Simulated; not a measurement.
# Atoms in CaMn₂As₂

CaMn₂As₂, trigonal, space group P3̄m1 (No. 164), with a = 3.834 Å and c = 6.816 Å. This is the relaxed structure, by PBEsol with D3(BJ) dispersion.

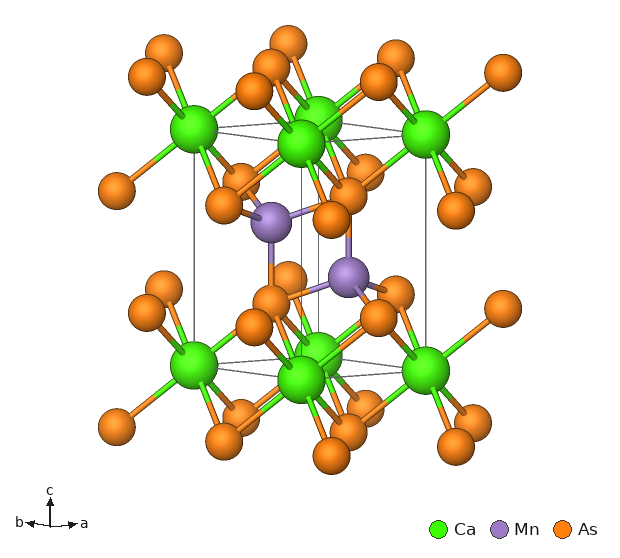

Thin lines mark the conventional cell. Atoms beyond the cell are drawn where they complete the neighbours of those inside.

**How many As atoms surround each Ca, and how are they arranged?** Six As, at the corners of a distorted octahedron, 2.87 Å away.

**By how many As atoms is Mn surrounded, and in which shape?** Four As, at the corners of a tetrahedron, 2.34–2.36 Å away.

Run time: 2.8 min on 4 threads of Intel Xeon at 2.50GHz (Skylake/Cascade Lake), shared host (cell relaxation, PBEsol+D3(BJ), spin-polarised, CaMn2As2, 5 atoms, k-mesh 15×15×8, cutoff 420 eV).
